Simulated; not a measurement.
# CuTe (Pmmn): one cell, many starting occupations, part 2 of 4

DFT+U has many self-consistent solutions. How far apart do the states of CuTe (Pmmn) lie when only the starting occupations change? Cell and atoms stay fixed.

DFT PBE+U (U_eff = 4 eV on Cu d, around-mean-field double counting), plane waves, PAW. Earlier steps stand in the parts before.

### 3 Natural orbitals of the symmetric run, filled by rank

Input file input.yaml:

```yaml
crystal:
  lattice:
    - [3.09999976, 0.0, 6.85999947]
    - [0.0, 4.01999969, 0.0]
    - [0.0, 0.0, 13.71999894]
  atoms:
    - { symbol: Cu, position: [0.0, 0.5, 0.2245], spin: 1.0 }
    - { symbol: Cu, position: [0.5, 0.0, 0.0255], spin: 1.0 }
    - { symbol: Te, position: [0.0, 0.0, 0.1115] }
    - { symbol: Te, position: [0.5, 0.5, 0.1385] }
    - { symbol: Cu, position: [0.0, 0.5, 0.7245], spin: -1.0 }
    - { symbol: Cu, position: [0.5, 0.0, 0.5255], spin: -1.0 }
    - { symbol: Te, position: [0.0, 0.0, 0.6115] }
    - { symbol: Te, position: [0.5, 0.5, 0.6385] }
basis:
  ecutwfc: 420
  ecutrho_ratio: 4
kpoints:
  mp_grid: { grid: [6, 5, 6] }
hamiltonian:
  xc: pbe
  hubbard:
    sites:
      - { site: 0, l: d, u_eff: 4.0, starting_ns: [{ spin: up, occupation_matrix: s0up }, { spin: down, occupation_matrix: s0down }] }
      - { site: 1, l: d, u_eff: 4.0, starting_ns: [{ spin: up, occupation_matrix: s1up }, { spin: down, occupation_matrix: s1down }] }
      - { site: 4, l: d, u_eff: 4.0, starting_ns: [{ spin: up, occupation_matrix: s4up }, { spin: down, occupation_matrix: s4down }] }
      - { site: 5, l: d, u_eff: 4.0, starting_ns: [{ spin: up, occupation_matrix: s5up }, { spin: down, occupation_matrix: s5down }] }
    double_counting: amf
    occupation_matrices:
      s0up:
        matrix:
          - [0.97, 0.0, 0.0, 0.0, 0.0]
          - [0.0, 0.97, 0.0, 0.0, 0.0]
          - [0.0, 0.0, 0.97, 0.0, 0.0]
          - [0.0, 0.0, 0.0, 0.97, 0.0]
          - [0.0, 0.0, 0.0, 0.0, 0.97]
      s0down:
        matrix:
          - [0.97, 0.0, 0.0, 0.0, 0.0]
          - [0.0, 0.97, 0.0, 0.0, 0.0]
          - [0.0, 0.0, 0.02, 0.0, 0.0]
          - [0.0, 0.0, 0.0, 0.97, 0.0]
          - [0.0, 0.0, 0.0, 0.0, 0.97]
      s1up:
        matrix:
          - [0.97, 0.0, 0.0, 0.0, 0.0]
          - [0.0, 0.97, 0.0, 0.0, 0.0]
          - [0.0, 0.0, 0.97, 0.0, 0.0]
          - [0.0, 0.0, 0.0, 0.97, 0.0]
          - [0.0, 0.0, 0.0, 0.0, 0.97]
      s1down:
        matrix:
          - [0.97, 0.0, 0.0, 0.0, 0.0]
          - [0.0, 0.97, 0.0, 0.0, 0.0]
          - [0.0, 0.0, 0.02, 0.0, 0.0]
          - [0.0, 0.0, 0.0, 0.97, 0.0]
          - [0.0, 0.0, 0.0, 0.0, 0.97]
      s4up:
        matrix:
          - [0.97, 0.0, 0.0, 0.0, 0.0]
          - [0.0, 0.97, 0.0, 0.0, 0.0]
          - [0.0, 0.0, 0.02, 0.0, 0.0]
          - [0.0, 0.0, 0.0, 0.97, 0.0]
          - [0.0, 0.0, 0.0, 0.0, 0.97]
      s4down:
        matrix:
          - [0.97, 0.0, 0.0, 0.0, 0.0]
          - [0.0, 0.97, 0.0, 0.0, 0.0]
          - [0.0, 0.0, 0.97, 0.0, 0.0]
          - [0.0, 0.0, 0.0, 0.97, 0.0]
          - [0.0, 0.0, 0.0, 0.0, 0.97]
      s5up:
        matrix:
          - [0.97, 0.0, 0.0, 0.0, 0.0]
          - [0.0, 0.97, 0.0, 0.0, 0.0]
          - [0.0, 0.0, 0.02, 0.0, 0.0]
          - [0.0, 0.0, 0.0, 0.97, 0.0]
          - [0.0, 0.0, 0.0, 0.0, 0.97]
      s5down:
        matrix:
          - [0.97, 0.0, 0.0, 0.0, 0.0]
          - [0.0, 0.97, 0.0, 0.0, 0.0]
          - [0.0, 0.0, 0.97, 0.0, 0.0]
          - [0.0, 0.0, 0.0, 0.97, 0.0]
          - [0.0, 0.0, 0.0, 0.0, 0.97]
    ns_hold: { iters: 10 }
scf:
  occupations: { method: gaussian, width: 0.05 }
  lower_state_search: "off"
  max_iter: 150
output:
  forces: true
  stress: true
  eigenvalues: true
  populations: true
  hubbard:
    sites:
      - { site: 0, l: d }
      - { site: 1, l: d }
      - { site: 4, l: d }
      - { site: 5, l: d }
  write_density: true
  write_potential: true
  elf: true
  volumetric_format: npy
magnetization:
  spin_polarized: true
```

The typed matrices put 0.97 on the chosen orbitals and 0.02 on the others, and are held for 10 cycles.

Command:

```sh
dft run input.yaml --threads 4 --pin off --max-ram 6144MiB --backend cpu --events-out ev --progress --plain --runs-dir out
```

What it wrote:

```text
Warning: RAYON_NUM_THREADS=4 ignored (pool sized by the plan → 4); use --threads N
Cu: projections on atomic orbitals take those of the free atom [Ne] 3s2 3p6 3d10 4s1, of charge +0.00 (hamiltonian.pseudopotentials.projection_atoms); the dataset's partial waves leave at most 2.0e-6 of an orbital's norm unspanned inside its sphere
Te: projections on atomic orbitals take those of the free atom [Kr] 4d10 5s2 5p4, of charge +0.00 (hamiltonian.pseudopotentials.projection_atoms); the dataset's partial waves leave at most 7.8e-6 of an orbital's norm unspanned inside its sphere
Engine: dft, aarch64-unknown-linux-gnu
Pseudopotentials: kind: paw
Pseudopotential: Cu, paw, valence charge 19, recommended cutoff 420 eV (normal), Cu.paw
Pseudopotential: Te, paw, valence charge 16, recommended cutoff 420 eV (normal), Te.paw
Functional definition: PBE
  parameter kappa = 0.804
  parameter beta = 0.06672455060314922
  exchange = pbe_x(kappa = kappa, mu = beta*pi^2/3)
  correlation = pbe_c(beta = beta)
Crystal: 8 atoms, lattice volume = 170.979 Å³
Basis set: ecut = 420 eV, 3361 PW (Γ), exchange–correlation on 108×54×192 points (8 copies of the dense FFT grid, shifted against one another)
Bands: 87, of which v1, the nominal top of the filled ones, is band 70 counted from 1 (69 counted from 0)
Symmetry: 4 space group operations
Space group: P21/m (ITA 11), of the structure as read, at distance tolerance 5.6e-5 Å
Magnetic group: BNS 11.55 (UNI 62), of the structure as read, at distance tolerance 5.6e-5 Å
k-points: 60 of 180
Non-local potential: Cu, projectors of the file, l = 0: 3, l = 1: 2, l = 2: 3, l = 3: 1
Non-local potential: Te, projectors of the file, l = 0: 2, l = 1: 2, l = 2: 2, l = 3: 2
PAW form: soft (Blöchl's): semilocal exchange-correlation on the pseudo side does not see the compensation charge
PAW one-centre angular grid: Cu, 590 points (default); XC on 64 Gauss nodes
PAW one-centre angular grid: Te, 590 points (default); XC on 64 Gauss nodes
Initial density: superposition of atomic densities (chi_scale 0.1, normalization cell)
Starting moments: Σ|m| = 4 μB on 4 of 8 sites
Starting magnetic order: antiferromagnet; a translation exchanges its spin sublattices: spin-degenerate at every k-point
Initial wavefunctions: pseudopotential atomic-orbital guess
Functional: x = pbe(κ = 0.804, μ = 0.2195149727645171), c = pbe(β = 0.06672455060314922)
SCF iter   1: F=—  HF=-54421.867716 eV  |F-HF|=—  |Δ(HF+E_count)|=         —  Δρ=1.03e-1 (↑1.03e-1 ↓1.03e-1)  dr2=5.40e1  dr2_m=9.94e-1  M=0.000 μB ∫|m|=3.089 μB  β_m=0.30  ethr=3.10e-3  ⟨swp⟩=6.3  Hψ=20361  notcnv=0  defer=130
preconditioner: auto → Kerker (q_TF=auto, 2.639 Å⁻¹)  [metal: Δε(μ)=0.010 eV  Ē_g=8.969 eV  σ=0.050 eV  W_gap=0.11  n_scr=52 (ndim 8)  ℏωp=23.4 eV  f_vac=0.038  D(μ)=3.43/eV (n_scr^D=18)]
spin=Collinear: Kerker preconditioning applied to the charge; magnetization (m = ρ↑ − ρ↓) channel mixes plain (no charge-response kernel on spin).
SCF iter   2: F=—  HF=-54417.340091 eV  |F-HF|=—  |Δ(HF+E_count)|=    4.53e0  Δρ=5.24e-2 (↑5.24e-2 ↓5.24e-2)  dr2=1.59e0  dr2_m=3.49e0  M=0.000 μB ∫|m|=1.247 μB  β_m=0.30  ethr=3.10e-3  ⟨swp⟩=3.1  Hψ=12097  notcnv=0  defer=566
SCF iter   3: F=—  HF=-54416.410456 eV  |F-HF|=—  |Δ(HF+E_count)|=   9.30e-1  Δρ=2.97e-2 (↑2.97e-2 ↓2.97e-2)  dr2=2.05e0  dr2_m=8.92e-1  M=0.000 μB ∫|m|=1.774 μB  β_m=0.30  ethr=1.14e-3  ⟨swp⟩=2.6  Hψ=10806  notcnv=0  defer=559
SCF iter   4: F=—  HF=-54416.076487 eV  |F-HF|=—  |Δ(HF+E_count)|=   3.34e-1  Δρ=3.40e-2 (↑3.40e-2 ↓3.40e-2)  dr2=1.53e0  dr2_m=1.41e0  M=0.000 μB ∫|m|=1.081 μB  β_m=0.30  ethr=1.14e-3  ⟨swp⟩=2.1  Hψ=7004  notcnv=0  defer=559
SCF iter   5: F=—  HF=-54416.177294 eV  |F-HF|=—  |Δ(HF+E_count)|=   1.01e-1  Δρ=2.59e-2 (↑2.59e-2 ↓2.59e-2)  dr2=1.19e0  dr2_m=7.57e-1  M=0.000 μB ∫|m|=1.043 μB  β_m=0.30  ethr=1.09e-3  ⟨swp⟩=1.4  Hψ=6057  notcnv=0  defer=557
SCF iter   6: F=—  HF=-54416.180047 eV  |F-HF|=—  |Δ(HF+E_count)|=   2.75e-3  Δρ=1.79e-2 (↑1.79e-2 ↓1.79e-2)  dr2=6.13e-1  dr2_m=3.66e-1  M=0.000 μB ∫|m|=1.059 μB  β_m=0.30  ethr=8.50e-4  ⟨swp⟩=1.9  Hψ=4800  notcnv=0  defer=557
SCF iter   7: F=—  HF=-54416.159526 eV  |F-HF|=—  |Δ(HF+E_count)|=   2.05e-2  Δρ=1.20e-2 (↑1.20e-2 ↓1.20e-2)  dr2=2.85e-1  dr2_m=1.68e-1  M=0.000 μB ∫|m|=1.086 μB  β_m=0.30  ethr=4.38e-4  ⟨swp⟩=1.0  Hψ=4712  notcnv=0  defer=559
SCF iter   8: F=—  HF=-54416.134339 eV  |F-HF|=—  |Δ(HF+E_count)|=   2.52e-2  Δρ=4.85e-3 (↑4.85e-3 ↓4.85e-3)  dr2=1.77e-2  dr2_m=3.26e-2  M=0.000 μB ∫|m|=1.250 μB  β_m=1.00  ethr=2.04e-4  ⟨swp⟩=2.0  Hψ=5852  notcnv=0  defer=561
SCF iter   9: F=—  HF=-54416.131599 eV  |F-HF|=—  |Δ(HF+E_count)|=   2.74e-3  Δρ=9.71e-4 (↑9.71e-4 ↓9.71e-4)  dr2=1.60e-3  dr2_m=1.21e-3  M=0.000 μB ∫|m|=1.221 μB  β_m=0.30  ethr=1.27e-5  ⟨swp⟩=1.1  Hψ=6077  notcnv=0  defer=556
SCF iter  10: F=—  HF=-54416.135620 eV  |F-HF|=—  |Δ(HF+E_count)|=   4.02e-3  Δρ=7.34e-4 (↑7.34e-4 ↓7.34e-4)  dr2=1.13e-4  dr2_m=8.12e-4  M=0.000 μB ∫|m|=1.218 μB  β_m=0.30  ethr=1.14e-6  ⟨swp⟩=2.0  Hψ=8794  notcnv=0  defer=556
[... 1 line left out ...]
spin-set hold released at iteration 10 (site moments contracting): the magnetisation degrees of freedom join the quasi-Newton model from the next iteration; the mixer history was flushed
[... 6 lines left out ...]
SCF iter  16: F=—  HF=-54420.784973 eV  |F-HF|=—  |Δ(HF+E_count)|=   4.49e-2  Δρ=1.20e-3 (↑1.20e-3 ↓1.20e-3)  dr2=6.43e-3  dr2_m=1.86e-3  M=0.000 μB ∫|m|=0.040 μB  β_m=0.74  ethr=8.07e-8  ⟨swp⟩=4.0  Hψ=14883  notcnv=0  defer=586
SCF iter  17: F=—  HF=-54420.786613 eV  |F-HF|=—  |Δ(HF+E_count)|=   1.64e-3  Δρ=9.21e-4 (↑9.21e-4 ↓9.21e-4)  dr2=3.36e-3  dr2_m=3.72e-4  M=0.000 μB ∫|m|=0.010 μB  β_m=0.82  ethr=8.07e-8  ⟨swp⟩=3.1  Hψ=11490  notcnv=0  defer=586
SCF iter  18: F=—  HF=-54420.786327 eV  |F-HF|=—  |Δ(HF+E_count)|=   2.86e-4  Δρ=2.03e-4 (↑2.03e-4 ↓2.03e-4)  dr2=1.04e-4  dr2_m=5.23e-5  M=0.000 μB ∫|m|=0.004 μB  β_m=0.91  ethr=8.07e-8  ⟨swp⟩=2.8  Hψ=9541  notcnv=0  defer=586
SCF iter  19: F=—  HF=-54420.786405 eV  |F-HF|=—  |Δ(HF+E_count)|=   7.84e-5  Δρ=1.88e-4 (↑1.88e-4 ↓1.88e-4)  dr2=2.89e-4  dr2_m=4.28e-6  M=0.000 μB ∫|m|=0.001 μB  β_m=0.77  ethr=7.40e-8  ⟨swp⟩=2.0  Hψ=8664  notcnv=0  defer=586
SCF iter  20: F=—  HF=-54420.786380 eV  |F-HF|=—  |Δ(HF+E_count)|=   2.46e-5  Δρ=1.24e-4 (↑1.24e-4 ↓1.24e-4)  dr2=1.20e-4  dr2_m=2.99e-6  M=0.000 μB ∫|m|=0.001 μB  β_m=0.66  ethr=7.40e-8  ⟨swp⟩=1.9  Hψ=5213  notcnv=0  defer=586
SCF iter  21: F=—  HF=-54420.786364 eV  |F-HF|=—  |Δ(HF+E_count)|=   1.66e-5  Δρ=4.53e-5 (↑4.53e-5 ↓4.53e-5)  dr2=1.44e-5  dr2_m=2.82e-7  M=0.000 μB ∫|m|=0.000 μB  β_m=0.83  ethr=7.40e-8  ⟨swp⟩=2.0  Hψ=5524  notcnv=0  defer=586
SCF iter  22: F=—  HF=-54420.786428 eV  |F-HF|=—  |Δ(HF+E_count)|=   6.46e-5  Δρ=1.17e-5 (↑1.17e-5 ↓1.17e-5)  dr2=8.15e-7  dr2_m=8.09e-9  M=0.000 μB ∫|m|=0.000 μB  β_m=0.86  ethr=1.03e-8  ⟨swp⟩=2.0  Hψ=5980  notcnv=0  defer=586
iter 23 did not close the SCF: its close was put off for a magnetic moment that had not settled (scf_convergence_deferred on its scf_iter line)
SCF iter  23: F=-54420.786428 eV  HF=-54420.786428 eV  |F-HF|=5.82e-11  |Δ(HF+E_count)|=   8.10e-8  Δρ=1.03e-6 (↑1.03e-6 ↓1.03e-6)  dr2=6.62e-9  dr2_m=2.03e-10  M=0.000 μB ∫|m|=0.000 μB  β_m=0.93  ethr=7.14e-11  ⟨swp⟩=13.8  Hψ=40205  notcnv=0
SCF iter  24: F=-54420.786428 eV  HF=-54420.786428 eV  |F-HF|=1.89e-10  |Δ(HF+E_count)|=   2.06e-9  Δρ=2.59e-7 (↑2.59e-7 ↓2.59e-7)  dr2=6.16e-10  dr2_m=1.43e-12  M=0.000 μB ∫|m|=0.000 μB  ethr=4.73e-12  ⟨swp⟩=5.0  Hψ=25497  notcnv=0
WARN: the starting moments were not kept: the SCF closed with an absolute magnetisation of 2.2e-6 μB, where they sum to 4 μB in size (4 sites). That is at most 0.1 of that sum. Measured as dr2_m measures the in/out step, that magnetisation stands 3.9e-13 eV from none, at or under the dr2_threshold of 1.0e-7 eV: it is no larger than a step whose dr2_m would equal this threshold. The system may hold no moment; this SCF shows only that its start led to no more than that. To try another start: raise the starting moments (crystal.atoms[].spin, magnetization.per_species, magnetization.initial_magnetization, or on a non-collinear deck that types none of these the spinor_matrix: blocks that start its atoms; where the total moment is fixed, keep their sum and leave initial_magnetization as it is; typed ones take the place of any that the run laid by itself, positive ones on a crystal's lanthanoids without a Hubbard term where scf.initial_density.shell_occupations: [] is typed) or, if the notice of its spin-set hold's release reads "site moments contracting" or "site moments show no strong build", lengthen the hold (scf.mixing.spin_hold: { on: { confirm: 4 } }). Each may lead to a state that holds a moment. A second SCF, from the converged charge density, with the starting moments and any scf.initial_density.shell_occupations laid on it anew, would have followed, and was not run: the deck does not ask for one (magnetization.retry_lost_moments is false, the default). To let it run, set magnetization.retry_lost_moments: true and run the deck again, where that key's refused combinations let it; where memory then withholds it, that run's warning says so.
WARN: hamiltonian.hubbard: on 4 of 8 specified blocks the occupation matrix of this SCF's result fails the test of the specified filling. At site 0 ↓ (sites count from 0 in the list of atoms of the cell that this SCF solves) the least filled combination of the orbitals specified full has occupation 0.979, and the fullest combination of the orbitals specified empty has occupation 0.956; the filling counts as kept where the first is at least 0.75 and exceeds the second by more than 0.25. The same holds at site 1 ↓, site 4 ↑, site 5 ↑. The state of this SCF's result may not hold the specified filling, though these bounds can also misjudge a state that does. This warning does not say which state is lower in energy, or whether the specified filling is a self-consistent state at all; see hamiltonian.hubbard.sites[].starting_ns, Limitations, and scf.initial_density.shell_occupations in the input reference
SCF 1 converged in 24 iterations: F = -54420.786428 eV  dr2 = 6.16e-10
SCF converged after 24 iterations
Magnetization: 0.0000 μB (70.0000 up, 70.0000 down)
Absolute magnetization: 0.0000 μB (∫|ρ↑−ρ↓|, with the PAW one-centre terms)
Spin contamination: 0.0000 ħ² per cell (⟨S²⟩ above its minimum at these occupations)
Per-site moments (μB) at R_I (Å): [(5.210863888121127e-8, 1.0471095470179537), (5.210863884947181e-8, 1.0471095470179537), (2.115223725231457e-8, 1.0471095470179537), (2.115223723814073e-8, 1.0471095470179537), (-5.210863888121133e-8, 1.0471095470179537), (-5.210863884947189e-8, 1.0471095470179537), (-2.1152237252314554e-8, 1.0471095470179537), (-2.1152237238140748e-8, 1.0471095470179537)]
Free energy (F): -54420.786428 eV
Harris-Foulkes:  -54420.786428 eV  (|F-HF|=1.89e-10)
Internal energy: -54420.782731 eV  (E = F + TS)
E sigma→0 (E₀):  -54420.784580 eV
Entropy (-TS):   -0.003697 eV (-0.462 meV/atom)
Fermi energy:    11.865024 eV
--- Per-component energies (eV) ---
  E_band       = -2684.481365
  E_kinetic    = 1927.886290
  E_local      = -30132.191088  (includes V_loc(G=0)·N_el)
  E_nonlocal   = 335.749658
  E_hartree    = 14709.179672
  E_xc         = -856.287443
  E_vxc        = -880.159686  (∫ρ·V_xc dr)
  E_hubbard    = -0.011512  (on-site DFT+U / exact-exchange correction)
  E_vhub       = -0.023023  (the Hubbard potential's part of the band-sum identity)
  E_paw        = -25315.729220  (= ΣΔE_a)
  E_vpaw       = -3354.099231  (= ΣTr[D̂ρ^β])
  E_aug_tail   = 0.000311  (compensation charges beyond the density's cutoff)
  E_ewald      = -15089.379400
  E_smearing   = -0.003697  (= −TS)
  E_closure    = 0.000000  (closes the sum)
  Σ components = -54420.786428   (vs F -54420.786428, Δ=0.00e0)
DFT+U double counting: amf (around mean field; hamiltonian.hubbard.double_counting)
--- Specified on-site occupations, and those of the state reported ---
  electrons in the specified blocks: 35.0000 specified, 39.1322 found
  site 1 (l=d) ↓: largest change of an orbital's occupation 0.9357; electrons 3.9000 specified, 4.8915 found; spectral distance 0.9361
  site 0 (l=d) ↓: largest change of an orbital's occupation 0.9357; electrons 3.9000 specified, 4.8915 found; spectral distance 0.9361
  site 4 (l=d) ↑: largest change of an orbital's occupation 0.9357; electrons 3.9000 specified, 4.8915 found; spectral distance 0.9361
  site 5 (l=d) ↑: largest change of an orbital's occupation 0.9357; electrons 3.9000 specified, 4.8915 found; spectral distance 0.9361
  site 4 (l=d) ↓: largest change of an orbital's occupation 0.0210; electrons 4.8500 specified, 4.8915 found; spectral distance 0.0326
  site 5 (l=d) ↓: largest change of an orbital's occupation 0.0210; electrons 4.8500 specified, 4.8915 found; spectral distance 0.0326
  site 1 (l=d) ↑: largest change of an orbital's occupation 0.0210; electrons 4.8500 specified, 4.8915 found; spectral distance 0.0326
  site 0 (l=d) ↑: largest change of an orbital's occupation 0.0210; electrons 4.8500 specified, 4.8915 found; spectral distance 0.0326
--- Forces (eV/Å), atoms counted from 1 ---
  atom   1  Cu    -0.00000004     0.00000000     0.19333217
  atom   2  Cu     0.00000004     0.00000000    -0.19333217
  atom   3  Te    -0.00000002     0.00000000    -0.53390648
  atom   4  Te     0.00000002     0.00000000     0.53390648
  atom   5  Cu    -0.00000004     0.00000000     0.19333217
  atom   6  Cu     0.00000004     0.00000000    -0.19333217
  atom   7  Te    -0.00000002     0.00000000    -0.53390648
  atom   8  Te     0.00000002     0.00000000     0.53390648
  max |Σ_I F_I| component: 0.00e0 eV/Å
--- Stress (GPa, compression-positive) ---
        5.924852       0.000000      -0.000001
        0.000000       4.741977       0.000000
       -0.000001       0.000000       6.153453
  P = ⅓ Tr σ = 5.6068 GPa (56.068 kbar)
--- Band table (eV; the first three rows and the last of 120) ---
[... 4 lines left out ...]
Occupation matrices written to <dir>
--- Löwdin populations: 8 sites ---
  site symbol       q [e]    m [muB]
     0     Cu     18.5503    -0.0000
     1     Cu     18.5503    -0.0000
     2     Te     16.2208     0.0000
     3     Te     16.2208     0.0000
     4     Cu     18.5503     0.0000
     5     Cu     18.5503     0.0000
     6     Te     16.2208    -0.0000
     7     Te     16.2208    -0.0000
  spilling = 0.006540 (of n_electrons = 140.000000)
--- Occupation matrices: 4 shells (run DFT+U table (all-electron-ortho-atomic); ε = 7.53e-5) ---
  Cu0 d_3D: site group C2v (mm2)
  Cu0 d_3D up     Tr n = 4.8915  λ = 0.956 0.979 0.981 0.984 0.991  [yz 1.00 B2(1.00) | xy 1.00 A2(1.00) | xz 1.00 B1(1.00) | z2 1.00 A1(1.00) | x2-y2 1.00 A1(1.00)]
  Cu0 d_3D dn     Tr n = 4.8915  λ = 0.956 0.979 0.981 0.984 0.991  [yz 1.00 B2(1.00) | xy 1.00 A2(1.00) | xz 1.00 B1(1.00) | z2 1.00 A1(1.00) | x2-y2 1.00 A1(1.00)]
  specified occupation → Cu0 d_3D up: matrix, ‖Δ‖_F = 0.0326, Tr Δ = -0.0415, displaced = 0.0351, d_λ = 0.0326; orbital distance = 0.0000
  specified occupation → Cu0 d_3D dn: matrix, ‖Δ‖_F = 0.9361, Tr Δ = -0.9915, displaced = 0.4958, d_λ = 0.9361; orbital distance = 0.0000
  Cu1 d_3D: site group C2v (mm2)
  Cu1 d_3D up     Tr n = 4.8915  λ = 0.956 0.979 0.981 0.984 0.991  [yz 1.00 B2(1.00) | xy 1.00 A2(1.00) | xz 1.00 B1(1.00) | z2 1.00 A1(1.00) | x2-y2 1.00 A1(1.00)]
  Cu1 d_3D dn     Tr n = 4.8915  λ = 0.956 0.979 0.981 0.984 0.991  [yz 1.00 B2(1.00) | xy 1.00 A2(1.00) | xz 1.00 B1(1.00) | z2 1.00 A1(1.00) | x2-y2 1.00 A1(1.00)]
  specified occupation → Cu1 d_3D up: matrix, ‖Δ‖_F = 0.0326, Tr Δ = -0.0415, displaced = 0.0351, d_λ = 0.0326; orbital distance = 0.0000
  specified occupation → Cu1 d_3D dn: matrix, ‖Δ‖_F = 0.9361, Tr Δ = -0.9915, displaced = 0.4958, d_λ = 0.9361; orbital distance = 0.0000
  Cu4 d_3D: site group C2v (mm2)
  Cu4 d_3D up     Tr n = 4.8915  λ = 0.956 0.979 0.981 0.984 0.991  [yz 1.00 B2(1.00) | xy 1.00 A2(1.00) | xz 1.00 B1(1.00) | z2 1.00 A1(1.00) | x2-y2 1.00 A1(1.00)]
  Cu4 d_3D dn     Tr n = 4.8915  λ = 0.956 0.979 0.981 0.984 0.991  [yz 1.00 B2(1.00) | xy 1.00 A2(1.00) | xz 1.00 B1(1.00) | z2 1.00 A1(1.00) | x2-y2 1.00 A1(1.00)]
  specified occupation → Cu4 d_3D up: matrix, ‖Δ‖_F = 0.9361, Tr Δ = -0.9915, displaced = 0.4958, d_λ = 0.9361; orbital distance = 0.0000
  specified occupation → Cu4 d_3D dn: matrix, ‖Δ‖_F = 0.0326, Tr Δ = -0.0415, displaced = 0.0351, d_λ = 0.0326; orbital distance = 0.0000
  Cu5 d_3D: site group C2v (mm2)
  Cu5 d_3D up     Tr n = 4.8915  λ = 0.956 0.979 0.981 0.984 0.991  [yz 1.00 B2(1.00) | xy 1.00 A2(1.00) | xz 1.00 B1(1.00) | z2 1.00 A1(1.00) | x2-y2 1.00 A1(1.00)]
  Cu5 d_3D dn     Tr n = 4.8915  λ = 0.956 0.979 0.981 0.984 0.991  [yz 1.00 B2(1.00) | xy 1.00 A2(1.00) | xz 1.00 B1(1.00) | z2 1.00 A1(1.00) | x2-y2 1.00 A1(1.00)]
  specified occupation → Cu5 d_3D up: matrix, ‖Δ‖_F = 0.9361, Tr Δ = -0.9915, displaced = 0.4958, d_λ = 0.9361; orbital distance = 0.0000
  specified occupation → Cu5 d_3D dn: matrix, ‖Δ‖_F = 0.0326, Tr Δ = -0.0415, displaced = 0.0351, d_λ = 0.0326; orbital distance = 0.0000
  Tr n, λ and their labels are of the run-group-symmetrised matrices; stabiliser: 32 of 32 elements of G0×{1,Θ} (closed), max defect 5.1e-8 at τ = 1.6e-5
```

Wall time 42 s (4 threads of Arm Neoverse V2, shared host); peak memory 1.7 GiB.

End state: no gap, pressure 5.6 GPa, no moment over 0.05 μB in any sphere, largest force component 0.53 eV/Å, 4 symmetry operations imposed. The program reports that the typed filling wasn't kept.

The shells' filling, with natural orbitals sorted by occupation:

```csv
shell,channel,electrons,over 0.8,0.2 to 0.8,under 0.2
Cu 3d (atom 1),up,4.89,5,0,0
Cu 3d (atom 1),down,4.89,5,0,0
```

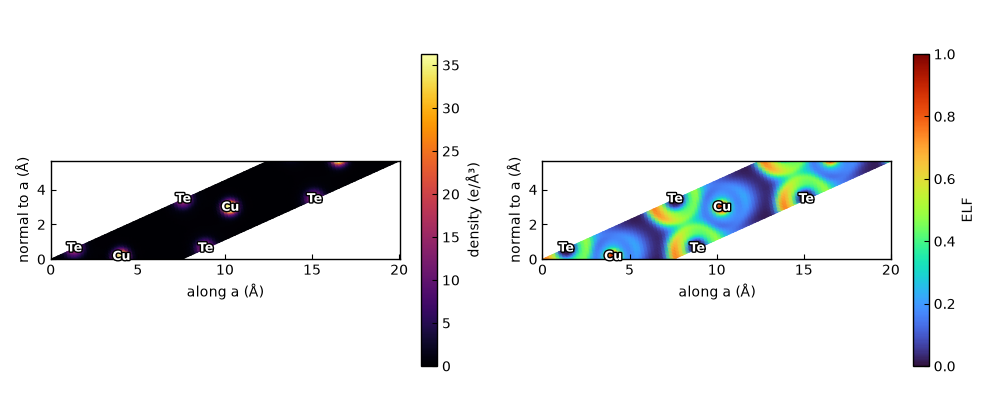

Density (left) and ELF (right) in a lattice plane of the grid's cell (edges 7.53 and 13.72 Å, at 0.000 of the third edge), which holds Cu and Te. Only atoms in the plane are labelled; the density scale stops at 36.29 e/Å³. Both are smooth fields of the valence electrons: close to the nuclei they are not physical.

The highest ELF values outside the cores: 0.76 beside Te, off the lines to its neighbours, 1.3 Å from Te.

[end of part 2 of 4]
